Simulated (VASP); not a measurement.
# Run report: C, single-point calculation at one volume of an equation of state

C (P6₃/mmc, 4 atoms in the cell), computed with Kohn-Sham DFT of a periodic cell, LDA, VASP PAW LDA potentials, recommended, no spin polarisation (VASP 6.6.1).

The structure derives from an entry of the Crystallography Open Database.

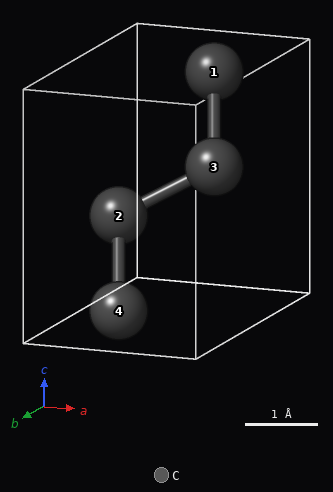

*The structure (ball-and-stick view of the cell of the calculation, seen at an oblique angle; atoms are numbered from 1 in the order of the input). An atom can appear more than once, as a periodic image.*

Near neighbours in the periodic cell (some may lie outside the picture): C has 4 C at 1.52 to 1.54 Å.

## INCAR
```
PREC = Accurate
ENCUT = 520
EDIFF = 1E-6
ISMEAR = 0
SIGMA = 0.02
LREAL = False
LASPH = True
NELM = 100
ALGO = Normal
ISIF = 2
LWAVE = False
LCHARG = False
KPAR = 2
```

## KPOINTS
```
Automatic mesh
0
Gamma
  10 10 6
```

## POSCAR
```
C                                       
1.0
    2.4682030510      0.0000000000      0.0000000000
   -1.2341015255      2.1375265439      0.0000000000
    0.0000000000      0.0000000000      4.1106950446
  C             
     4
Direct
     0.6666666667000030    0.3333333332999970    0.9371716641850362
     0.3333333332999970    0.6666666667000030    0.4371716641850362
     0.6666666667000030    0.3333333332999970    0.5628283358149638
     0.3333333332999970    0.6666666667000030    0.0628283358149639
```

Hardware: 2 threads of AMD EPYC (Zen 3), 360 GiB of memory available, shared host.

Launched with:
```bash
cat potpaw_LDA.64/C/POTCAR > POTCAR
mpirun -np 2 vasp_std > vasp.out
```

## OSZICAR
```
N       E                     dE             d eps       ncg     rms          rms(c)
DAV:   1     0.277537372786E+02    0.27754E+02   -0.87270E+03  1360   0.129E+03
DAV:   2    -0.398193302132E+02   -0.67573E+02   -0.61916E+02  1924   0.225E+02
DAV:   3    -0.421752447787E+02   -0.23559E+01   -0.23390E+01  1772   0.388E+01
DAV:   4    -0.421947923975E+02   -0.19548E-01   -0.19539E-01  1644   0.413E+00
DAV:   5    -0.421950987229E+02   -0.30633E-03   -0.30626E-03  1724   0.463E-01    0.853E+00
DAV:   6    -0.408441175118E+02    0.13510E+01   -0.93029E-01  1476   0.771E+00    0.497E+00
DAV:   7    -0.403748527792E+02    0.46926E+00   -0.10547E+00  1532   0.831E+00    0.110E+00
DAV:   8    -0.403740305739E+02    0.82221E-03   -0.19296E-02  1680   0.125E+00    0.492E-02
DAV:   9    -0.403740082875E+02    0.22286E-04   -0.28008E-04  1608   0.150E-01    0.262E-02
DAV:  10    -0.403740139609E+02   -0.56734E-05   -0.10925E-05  1704   0.291E-02    0.481E-03
DAV:  11    -0.403740132917E+02    0.66924E-06   -0.15812E-06  1264   0.104E-02
   1 F= -.40374013E+02 E0= -.40374013E+02  d E =-.755275E-42
```

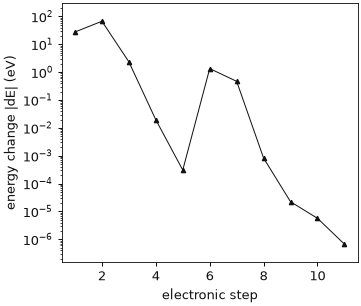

*Convergence of the self-consistent field: energy change |dE| against the electronic step.*

It takes 11 electronic steps. The density is held fixed in the first few steps, and dE rises again when its update begins.

## Parts of OUTCAR
```
PREC = Accurate
   ENCUT = 520
   EDIFF = 1E-6
   ISMEAR = 0
   LREAL = False
   LASPH = True
   NELM = 100
   ISIF = 2

 ion  position               nearest neighbor table
   1  0.667  0.333  0.937-   4 1.52   4 1.52   4 1.52   3 1.54
   2  0.333  0.667  0.437-   3 1.52   3 1.52   3 1.52   4 1.54
   3  0.667  0.333  0.563-   2 1.52   2 1.52   2 1.52   1 1.54
   4  0.333  0.667  0.063-   1 1.52   1 1.52   1 1.52   2 1.54

  LATTYP: Found a hexagonal cell.
 ALAT       =     2.4682030510
 C/A-ratio  =     1.6654606447

  Lattice vectors:

 A1 = (   2.4682030510,   0.0000000000,   0.0000000000)
 A2 = (  -1.2341015255,   2.1375265439,   0.0000000000)
 A3 = (   0.0000000000,   0.0000000000,   4.1106950446)

Analysis of symmetry for initial positions (statically):
=====================================================================
 Subroutine PRICEL returns:
 Original cell was already a primitive cell.

 Routine SETGRP: Setting up the symmetry group for a
 hexagonal supercell.

 Subroutine GETGRP returns: Found 24 space group operations
 (whereof 12 operations were pure point group operations)
 out of a pool of 24 trial point group operations.

The static configuration has the point symmetry D_3d.
 The point group associated with its full space group is D_6h.

Analysis of symmetry for dynamics (positions and initial velocities):
=====================================================================
 Subroutine PRICEL returns:
 Original cell was already a primitive cell.

 Routine SETGRP: Setting up the symmetry group for a
 hexagonal supercell.

 Subroutine GETGRP returns: Found 24 space group operations
 (whereof 12 operations were pure point group operations)
 out of a pool of 24 trial point group operations.

The dynamic configuration has the point symmetry D_3d.
 The point group associated with its full space group is D_6h.

 Subroutine INISYM returns: Found 24 space group operations
 (whereof 12 operations are pure point group operations),
 and found     1 'primitive' translations

----------------------------------------------------------------------------------------

                                     Primitive cell

  volume of cell :      21.6874

  direct lattice vectors                    reciprocal lattice vectors
     2.468203051  0.000000000  0.000000000     0.405153052  0.233915224  0.000000000
    -1.234101526  2.137526544  0.000000000     0.000000000  0.467830448  0.000000000
     0.000000000  0.000000000  4.110695045     0.000000000  0.000000000  0.243267863

  length of vectors
     2.468203051  2.468203051  4.110695045     0.467830448  0.467830448  0.243267863

  position of ions in fractional coordinates (direct lattice)
     0.666666667  0.333333333  0.937171664
     0.333333333  0.666666667  0.437171664
     0.666666667  0.333333333  0.562828336
     0.333333333  0.666666667  0.062828336

  ion indices of the primitive-cell ions
   primitive index   ion index
                 1           1
                 2           2
                 3           3
                 4           4

----------------------------------------------------------------------------------------

 KPOINTS: Automatic mesh

Automatic generation of k-mesh.
 Grid dimensions read from file:
 generate k-points for:   10   10    6

 Generating k-lattice:

  Cartesian coordinates                     Fractional coordinates (reciprocal lattice)
     0.040515305  0.023391522  0.000000000     0.100000000  0.000000000  0.000000000
     0.000000000  0.046783045  0.000000000     0.000000000  0.100000000  0.000000000
     0.000000000  0.000000000  0.040544644     0.000000000  0.000000000  0.166666667

  Length of vectors
     0.046783045  0.046783045  0.040544644

  Shift w.r.t. Gamma in fractional coordinates (k-lattice)
     0.000000000  0.000000000  0.000000000

 Subroutine IBZKPT returns following result:
 ===========================================

 Found     56 irreducible k-points:

 Following reciprocal coordinates:
            Coordinates               Weight
  0.000000  0.000000  0.000000      1.000000
  0.100000  0.000000  0.000000      6.000000
  0.200000  0.000000  0.000000      6.000000
  0.300000  0.000000  0.000000      6.000000
  0.400000 -0.000000  0.000000      6.000000
  0.500000  0.000000  0.000000      3.000000
  0.100000  0.100000  0.000000      6.000000
  0.200000  0.100000  0.000000     12.000000
  0.300000  0.100000  0.000000     12.000000
  0.400000  0.100000  0.000000     12.000000
  0.200000  0.200000  0.000000      6.000000
  0.300000  0.200000  0.000000     12.000000
  0.400000  0.200000  0.000000      6.000000
  0.300000  0.300000  0.000000      6.000000
  0.000000  0.000000  0.166667      2.000000
  0.100000  0.000000  0.166667     12.000000
  0.200000  0.000000  0.166667     12.000000
  0.300000  0.000000  0.166667     12.000000
  0.400000 -0.000000  0.166667     12.000000
  0.500000  0.000000  0.166667      6.000000
  0.100000  0.100000  0.166667     12.000000
  0.200000  0.100000  0.166667     24.000000
  0.300000  0.100000  0.166667     24.000000
  0.400000  0.100000  0.166667     24.000000
 [... further k-points ...]
   k-points           NKPTS =     56   k-points in BZ     NKDIM =     56   number of bands    NBANDS=     12
   number of dos      NEDOS =    301   number of ions     NIONS =      4
   total plane-waves  NPLWV =  10368
   dimension x,y,z NGX =    18 NGY =   18 NGZ =   32
   dimension x,y,z NGXF=    36 NGYF=   36 NGZF=   64
   ions per type =               4
   NGX,Y,Z   is equivalent  to a cutoff of  12.12, 12.12, 12.94 a.u.
   NGXF,Y,Z  is equivalent  to a cutoff of  24.25, 24.25, 25.88 a.u.
 SYSTEM =  unknown system
   PREC   = accura    normal or accurate (medium, high low for compatibility)
   ISTART =      0    job   : 0-new  1-cont  2-samecut
   ICHARG =      2    charge: 1-file 2-atom 10-const
   ISPIN  =      1    spin polarized calculation?
   LNONCOLLINEAR =      F non collinear calculations
   LSORBIT =      F    spin-orbit coupling
   LASPH  =      T    aspherical Exc in radial PAW
   ENCUT  =  520.0 eV  38.22 Ry    6.18 a.u.   4.59  4.59  7.64*2*pi/ulx,y,z
   NELM   =    100;   NELMIN=  2; NELMDL= -5     # of ELM steps
   EDIFF  = 0.1E-05   stopping-criterion for ELM
   LREAL  =      F    real-space projection
   EDIFFG = 0.1E-04   stopping-criterion for IOM
   NSW    =      0    number of steps for IOM
   IBRION =     -1    ionic relax: 0-MD 1-quasi-New 2-CG
   NFREE  =      0    steps in history (QN), initial steepest desc. (CG)
   ISIF   =      2    stress and relaxation
   ISYM   =      2    0-nonsym 1-usesym 2-fastsym
   POTIM  = 0.5000    time-step for ionic-motion
   TEBEG  =    0.0;   TEEND  =   0.0 temperature during run
   PSTRESS=    0.0 pullay stress
   NELECT =      16.0000    total number of electrons
   NUPDOWN=      -1.0000    fix difference up-down
   EMIN   =  10.00;   EMAX   =-10.00  energy-range for DOS
   EFERMI =   0.00;   METHOD = LEGACY
   ISMEAR =     0;   SIGMA  =   0.02  broadening in eV -4-tet -1-fermi 0-gaus
   EFERMI_NEDOS =   21; number of points for ismear=-14 and -15
   IALGO  =     38    algorithm
   IMIX   =      4    mixing-type and parameters
     AMIX     =   0.40;   BMIX     =  1.00
     AMIX_MAG =   1.60;   BMIX_MAG =  1.00
  volume/ion in A,a.u.               =       5.42        36.59
  Fermi-wavevector in a.u.,A,eV,Ry     =   1.479264  2.795403 29.772556  2.188221
  Thomas-Fermi vector in A             =   2.593443
   LORBIT       =      0    0 simple, 1 ext, 2 COOP (PROOUT), +10 PAW based schemes
   GGA     = CA    functional components
   LHFCALC =     F    Hartree Fock is set to
   AEXX    =    0.0000 exact exchange contribution
   IVDW    =     0    specifies the selected vdW correction
   LEPSILON=     F    determine dielectric tensor
   LRPA    =     F    only Hartree local field effects (RPA)
 non-spin polarized calculation
 Gauss-broadening in eV      SIGMA  =   0.02
  energy-cutoff  :      520.00
  volume of cell :       21.69
 maximum number of plane-waves:       597
   NGX =  9   NGY =  9   NGZ = 15

 number of electron      15.9999994 magnetization

 Free energy of the ion-electron system (eV)
  ---------------------------------------------------
  ext. energy  EPLUGINS =         0.00000000
  ---------------------------------------------------
  free energy    TOTEN  =       -40.37401329 eV

  energy without entropy =      -40.37401329  energy(sigma->0) =      -40.37401329

 E-fermi :  10.8953     XC(G=0): -13.7131     alpha+bet :-18.8009

 val. band max:       10.7089854119   @ k =   0.0000   0.0000   0.0000
 cond. band min:      13.8829074327   @ k =   0.3000   0.3000   0.0000
 fundamental gap:      3.1739220208
 Fermi energy:        10.8953192781

 k-point     1 :       0.0000    0.0000    0.0000
  band No.  band energies     occupation
      1     -11.5556      2.00000
      2      -5.6691      2.00000
      3      -3.5104      2.00000
      4       7.5006      2.00000
      5       7.5006      2.00000
      6      10.1749      2.00000
      7      10.7090      2.00000
      8      10.7090      2.00000
      9      15.7088      0.00000
     10      15.7088      0.00000
     11      16.1071      0.00000
     12      19.5757      0.00000

 k-point     2 :       0.1000    0.0000    0.0000
  band No.  band energies     occupation
      1     -11.2995      2.00000
      2      -5.4415      2.00000
      3      -3.2658      2.00000
      4       6.2924      2.00000
      5       6.9801      2.00000
      6       9.6833      2.00000
      7       9.7985      2.00000
      8      10.2480      2.00000
      9      15.8499      0.00000
     10      16.3790      0.00000
     11      16.5494      0.00000
     12      20.2943      0.00000

 k-point     3 :       0.2000    0.0000    0.0000
  band No.  band energies     occupation
      1     -10.5352      2.00000
      2      -4.7619      2.00000
      3      -2.5538      2.00000
      4       3.6254      2.00000
      5       5.9034      2.00000
      6       7.4263      2.00000
      7       8.7696      2.00000
      8       9.2647      2.00000
      9      15.8267      0.00000
     10      17.3613      0.00000
     11      17.6991      0.00000
     12      21.1627      0.00000

 k-point     4 :       0.3000    0.0000    0.0000
  band No.  band energies     occupation
      1      -9.2773      2.00000
      2      -3.6409      2.00000
      3      -1.5170      2.00000
      4       0.7041      2.00000
      5       4.8272      2.00000
      6       4.8844      2.00000
      7       7.2275      2.00000
      8       8.3114      2.00000
      9      15.6091      0.00000
     10      18.2012      0.00000
     11      18.6645      0.00000
     12      20.3519      0.00000

 k-point     5 :       0.4000   -0.0000    0.0000
  band No.  band energies     occupation
      1      -7.5748      2.00000
      2      -2.5323      2.00000
      3      -2.1108      2.00000
      4       0.2489      2.00000
      5       2.3033      2.00000
      6       4.2043      2.00000
      7       5.4678      2.00000
      8       7.6672      2.00000
      9      15.3781      0.00000
     10      18.9338      0.00000
     11      19.0300      0.00000
     12      19.1046      0.00000

 [... the levels of 18 k-points are left out ...]

 k-point    24 :       0.4000    0.1000    0.1667
  band No.  band energies     occupation
      1      -6.2745      2.00000
      2      -3.4331      2.00000
      3      -2.0997      2.00000
      4       0.5041      2.00000
      5       2.2157      2.00000
      6       3.2874      2.00000
      7       5.3212      2.00000
      8       6.3937      2.00000
      9      16.5847      0.00000
     10      17.1389      0.00000
     11      19.2554      0.00000
     12      20.5953      0.00000

 [... further k-points ...]

------------------------ aborting loop because EDIFF is reached ----------------------------------------

  FORCE on cell =-STRESS in cart. coord.  units (eV):
  Direction    XX          YY          ZZ          XY          YZ          ZX
  --------------------------------------------------------------------------------------
  -------------------------------------------------------------------------------------
  Total        1.4233080      1.4233080      1.4610947      0.0000000      0.0000000      0.0000000
  in kB      105.1481907    105.1481907    107.9397182      0.0000000      0.0000000      0.0000000
  external PRESSURE =     106.0786999 kB  Pullay stress =       0.0000000 kB

 VOLUME and BASIS-vectors are now :
 -----------------------------------------------------------------------------
  energy-cutoff  :      520.00
  volume of cell :       21.69
      direct lattice vectors                 reciprocal lattice vectors
     2.468203051  0.000000000  0.000000000     0.405153052  0.233915224  0.000000000
    -1.234101526  2.137526544  0.000000000     0.000000000  0.467830448  0.000000000
     0.000000000  0.000000000  4.110695045     0.000000000  0.000000000  0.243267863

 POSITION                                       TOTAL-FORCE (eV/Angst)
 -----------------------------------------------------------------------------------
      1.23410      0.71251      3.85243        -0.000000     -0.000000     -0.028040
     -0.00000      1.42502      1.79708        -0.000000      0.000000     -0.028040
      1.23410      0.71251      2.31362        -0.000000      0.000000      0.028040
     -0.00000      1.42502      0.25827         0.000000      0.000000      0.028040
 -----------------------------------------------------------------------------------
    total drift:                                0.000000     -0.000000      0.000000

  FREE ENERGIE OF THE ION-ELECTRON SYSTEM (eV)
  ---------------------------------------------------
  free  energy   TOTEN  =       -40.3740132917 eV

  energy  without entropy=      -40.3740132917  energy(sigma->0) =      -40.37401329
```

## CONTCAR
```
C
   1.00000000000000
     2.4682030510000001    0.0000000000000000    0.0000000000000000
    -1.2341015255000001    2.1375265439000000    0.0000000000000000
     0.0000000000000000    0.0000000000000000    4.1106950445999999
  C
     4
Direct
     0.6666666667000030    0.3333333332999970    0.9371716641850369
     0.3333333332999970    0.6666666667000030    0.4371716641850369
     0.6666666667000030    0.3333333332999970    0.5628283358149631
     0.3333333332999970    0.6666666667000030    0.0628283358149631

  0.00000000E+00  0.00000000E+00  0.00000000E+00
  0.00000000E+00  0.00000000E+00  0.00000000E+00
  0.00000000E+00  0.00000000E+00  0.00000000E+00
  0.00000000E+00  0.00000000E+00  0.00000000E+00
```

## Results in brief

```csv
quantity,value
outcome,converged
space group (tolerance 0.01 Å),P6₃/mmc (194)
electrons treated,16
free energy,−40.3740 eV
gap on the k-point mesh,3.17 eV
pressure,10.61 GPa
largest force (length of the vector),0.028 eV/Å
wall time,9.1 s (CPU time 17 s)
peak memory,0.09 GiB
```

## Remarks

The cell is under a pressure of 10.6 GPa at this level, so it is not at its equilibrium volume.
